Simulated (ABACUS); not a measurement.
# Band-structure run of Co (part 1 of 2)

The run: band-structure run of Co (P6₃/mmc, 2 atoms in the cell). Method and program: Kohn-Sham DFT of a periodic cell, PBE, PseudoDojo NC SR 0.5 PBE stringent, spin-polarised (ABACUS 3.10.1).

The structure derives from a Materials Project entry. It belongs to a series of runs on one base structure; here: bands on the converged density.

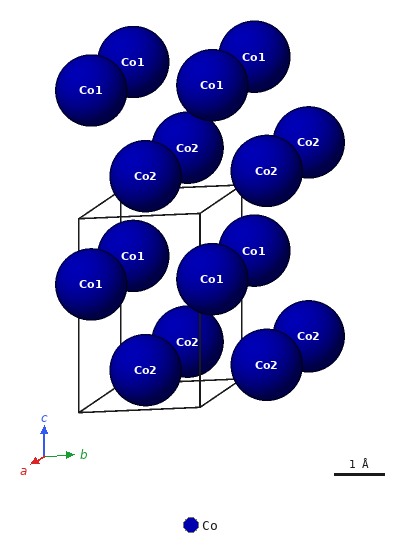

*The input geometry (spheres-only view of the cell of the calculation, repeated 2 × 2 × 2, seen slightly off an axis; atoms are numbered from 1 in the order of the input).*

### Input
```
INPUT_PARAMETERS
suffix              Co
calculation         nscf
basis_type          lcao
pseudo_dir          ./
orbital_dir         ./
symmetry            -1
dft_functional      pbe
ecutwfc             105.0
pseudo_rcut         10
nspin               2
nbands              29
ks_solver           genelpa
smearing_method     fd
smearing_sigma      0.00367493
scf_thr             1e-07
scf_nmax            100
mixing_type         broyden
mixing_beta         0.4
init_chg            file
out_band            1
```

### File STRU
```
ATOMIC_SPECIES
Co 58.9332 Co.upf

NUMERICAL_ORBITAL
Co_confined-atom_7au_3s2p2d1f.orb

LATTICE_CONSTANT
4.6714027971

LATTICE_VECTORS
1.0000000000 0.0000000000 0.0000000000
-0.5000000000 0.8660254038 0.0000000000
0.0000000000 0.0000000000 1.6266764715

ATOMIC_POSITIONS
Cartesian

Co
0.0
2
0.5000000000 0.2886751346 1.2200073536 1 1 1 mag 2
0.0000000000 0.5773502692 0.4066691179 1 1 1 mag 2
```

### File KPT
```
K_POINTS
12
Line
0.00000000 0.00000000 0.00000000 10 // G
0.50000000 0.00000000 0.00000000 10 // M
0.33333333 0.33333333 0.00000000 10 // K
0.00000000 0.00000000 0.00000000 10 // G
0.00000000 0.00000000 0.50000000 10 // A
0.50000000 0.00000000 0.50000000 10 // L
0.33333333 0.33333333 0.50000000 10 // H
0.00000000 0.00000000 0.50000000 1 // A
0.50000000 0.00000000 0.50000000 10 // L
0.50000000 0.00000000 0.00000000 1 // M
0.33333333 0.33333333 0.00000000 10 // K
0.33333333 0.33333333 0.50000000 1 // H
```

Launched with:
```bash
OMP_NUM_THREADS=1 mpirun -np 4 abacus > log
```

### What the program printed
```
ABACUS v3.10.1

               Atomic-orbital Based Ab-initio Computation at UStc

 ------------------------------------------------------------------------------------

 READING GENERAL INFORMATION
                           global_out_dir = OUT.Co/
                           global_in_card = INPUT
                               pseudo_dir = ./
                              orbital_dir = ./
                                    DSIZE = 4
                                    GSIZE = 1

 READING UNITCELL INFORMATION
                                    ntype = 1
                  lattice constant (Bohr) = 4.6714
              lattice constant (Angstrom) = 2.472

 READING ATOM TYPE 1
                               atom label = Co
                      L=0, number of zeta = 3
                      L=1, number of zeta = 2
                      L=2, number of zeta = 2
                      L=3, number of zeta = 1
             number of atom for this type = 2
               magnetization of element 1 = 2

                        TOTAL ATOM NUMBER = 2
CARTESIAN COORDINATES ( UNIT =       4.671402797100 Bohr ).
    atom                   x                   y                   z     mag                  vx                  vy                  vz
tauc_Co1            0.5000000000        0.2886751346        1.2200073536  2.0000        0.0000000000        0.0000000000        0.0000000000
tauc_Co2            0.0000000000        0.5773502692        0.4066691179  2.0000        0.0000000000        0.0000000000        0.0000000000

                          Volume (Bohr^3) = 143.606
                             Volume (A^3) = 21.2802

 Lattice vectors: (Cartesian coordinate: in unit of a_0)
                   +1                  +0                  +0
                 -0.5           +0.866025                  +0
                   +0                  +0            +1.62668
 Reciprocal vectors: (Cartesian coordinate: in unit of 2 pi/a_0)
                   +1            +0.57735                  -0
                   -0             +1.1547                  -0
                   +0                  -0            +0.61475
 The esolver type has been set to : ksdft_lcao

                PAO radial cut off (Bohr) = 10

 Read in pseudopotential file is Co.upf
                     pseudopotential type = NC
          exchange-correlation functional = PBE
                 nonlocal core correction = 1
                        valence electrons = 17
                                     lmax = 2
                           number of zeta = 4
                     number of projectors = 6
                           L of projector = 0
                           L of projector = 0
                           L of projector = 1
                           L of projector = 1
                           L of projector = 2
                           L of projector = 2
     initial pseudo atomic orbital number = 20
 The readin total magnetization is 4

 SETUP THE ELECTRONS NUMBER
            electron number of element Co = 17
      total electron number of element Co = 34
            AUTOSET number of electrons:  = 34
                           occupied bands = 17
                                   NLOCAL = 52
                                   NBANDS = 29
                                   NBANDS = 29
                                   NLOCAL = 52

%%%%%%%%%%%%%%%%%%%%%%%%%%%%%%%%%%%%%%%%%%%%%%%%%%%%%%%%%%%%%%%%%%%%%%%%%%%%%%%%%%%%%%%%%%%%%%%%%%%%%%%%%%
 Warning: the number of valence electrons in pseudopotential > 9 for Co: [Ar] 3d7 4s2
 Pseudopotentials with additional electrons can yield (more) accurate outcomes, but may be less efficient.
 If you're confident that your chosen pseudopotential is appropriate, you can safely ignore this warning.
%%%%%%%%%%%%%%%%%%%%%%%%%%%%%%%%%%%%%%%%%%%%%%%%%%%%%%%%%%%%%%%%%%%%%%%%%%%%%%%%%%%%%%%%%%%%%%%%%%%%%%%%%%

 SETUP THE PLANE WAVE BASIS
 energy cutoff for charge/potential (unit:Ry) = 420
            fft grid for charge/potential = [ 32, 32, 50 ]
                        fft grid division = [ 4, 4, 5 ]
        big fft grid for charge/potential = [ 8, 8, 10 ]
                                     nbxx = 192
                                     nrxx = 15360

 SETUP PLANE WAVES FOR CHARGE/POTENTIAL
                    number of plane waves = 20869
                         number of sticks = 637

 PARALLEL PW FOR CHARGE/POTENTIAL
     PROC   COLUMNS(POT)             PW
        1            159           5217
        2            159           5217
        3            160           5220
        4            159           5215
 --------------- sum -------------------
        4            637          20869
                            number of |g| = 963
                                  max |g| = 231.995
                                  min |g| = 1.33333

----------- Double Check Mixing Parameters Begin ------------
mixing_type: broyden
mixing_beta: 0.4
mixing_gg0: 1
mixing_gg0_min: 0.1
mixing_beta_mag: 1.6
mixing_gg0_mag: 0
mixing_ndim: 8
----------- Double Check Mixing Parameters End ------------

 SETUP K-POINTS
                                    nspin = 2
                                   nkstot = 93
K-POINTS DIRECT COORDINATES
 KPOINTS    DIRECT_X    DIRECT_Y    DIRECT_Z  WEIGHT
       1  0.00000000  0.00000000  0.00000000  1.0000
       2  0.05000000  0.00000000  0.00000000  1.0000
       3  0.10000000  0.00000000  0.00000000  1.0000
       4  0.15000000  0.00000000  0.00000000  1.0000
       5  0.20000000  0.00000000  0.00000000  1.0000
       6  0.25000000  0.00000000  0.00000000  1.0000
       7  0.30000000  0.00000000  0.00000000  1.0000
       8  0.35000000  0.00000000  0.00000000  1.0000
       9  0.40000000  0.00000000  0.00000000  1.0000
      10  0.45000000  0.00000000  0.00000000  1.0000
      11  0.50000000  0.00000000  0.00000000  1.0000
      12  0.48333333  0.03333333  0.00000000  1.0000
      13  0.46666667  0.06666667  0.00000000  1.0000
      14  0.45000000  0.10000000  0.00000000  1.0000
      15  0.43333333  0.13333333  0.00000000  1.0000
      16  0.41666666  0.16666666  0.00000000  1.0000
      17  0.40000000  0.20000000  0.00000000  1.0000
      18  0.38333333  0.23333333  0.00000000  1.0000
      19  0.36666666  0.26666666  0.00000000  1.0000
      20  0.35000000  0.30000000  0.00000000  1.0000
      21  0.33333333  0.33333333  0.00000000  1.0000
      22  0.30000000  0.30000000  0.00000000  1.0000
      23  0.26666666  0.26666666  0.00000000  1.0000
      24  0.23333333  0.23333333  0.00000000  1.0000
      25  0.20000000  0.20000000  0.00000000  1.0000
      26  0.16666666  0.16666666  0.00000000  1.0000
      27  0.13333333  0.13333333  0.00000000  1.0000
      28  0.10000000  0.10000000  0.00000000  1.0000
      29  0.06666667  0.06666667  0.00000000  1.0000
      30  0.03333333  0.03333333  0.00000000  1.0000
[... 63 further k points ...]

           k-point number in this process = 93
       minimum distributed K point number = 93
                             nks(nspin=2) = 186
                          nkstot(nspin=2) = 186

[... K-POINTS CARTESIAN COORDINATES: 186 rows ...]

[... K-POINTS DIRECT COORDINATES: 186 rows ...]

 SETUP PLANE WAVES FOR WAVE FUNCTIONS
     energy cutoff for wavefunc (unit:Ry) = 105
              fft grid for wave functions = [ 32, 32, 50 ]
                    number of plane waves = 3441
                         number of sticks = 199

 PARALLEL PW FOR WAVE FUNCTIONS
     PROC   COLUMNS(POT)             PW
        1             50            860
        2             50            860
        3             50            862
        4             49            859
 --------------- sum -------------------
        4            199           3441

 SET NONLOCAL PSEUDOPOTENTIAL PROJECTORS
 max number of nonlocal projetors among all species is 6

 -------------------------------------------
 NONSELF-CONSISTENT
 -------------------------------------------

 SETUP SEARCHING RADIUS FOR PROGRAM TO SEARCH ADJACENT ATOMS
                  longest orb rcut (Bohr) = 7
   longest nonlocal projector rcut (Bohr) = 1.58
                     search radius (Bohr) = 17.2
              searching radius is (Bohr)) = 17.2
         searching radius unit is (Bohr)) = 4.67
                         PeriodicBoundary = 1
                        Radius(unit:lat0) = 3.67
                                   glayer = [ 6, 6, 4 ]
                             glayer_minus = [ 5, 5, 3 ]

Find the coordinate range of the input atom(unit:lat0).
                                  min_tau = [ -7.5, -4.04, -4.47 ]
                                  max_tau = [ 8, 4.91, 6.1 ]
                                BoxNumber = [ 11, 11, 7 ]

 SETUP EXTENDED REAL SPACE GRID FOR GRID INTEGRATION
                          real space grid = [ 32, 32, 50 ]
                 big cell numbers in grid = [ 8, 8, 10 ]
             meshcell numbers in big cell = [ 4, 4, 5 ]
                        extended fft grid = [ 14, 14, 10 ]
                dimension of extened grid = [ 37, 37, 31 ]
                            UnitCellTotal = 100
              Atom number in sub-FFT-grid = 2
    Local orbitals number in sub-FFT-grid = 52
                                ParaV.nnr = 76726
                                 init_chg = file
 try to read charge from file
 Read in the charge density: OUT.Co//Co-CHARGE-DENSITY.restart

 LCAO ALGORITHM --------------- ION=   1  ELEC=   1--------------------------------
[... levels at 186 k points of this process ...]

          total magnetism (Bohr mag/cell) = 3.11197
       absolute magnetism (Bohr mag/cell) = 3.43280
                        nelec for spin up = 18.5560
                      nelec for spin down = 15.4440

 Density error is 0.00000000000
----------------------------------------------------------
     Energy           Rydberg                 eV
```

The ABACUS run behind this: 2 atoms in its input, one SCF iteration.
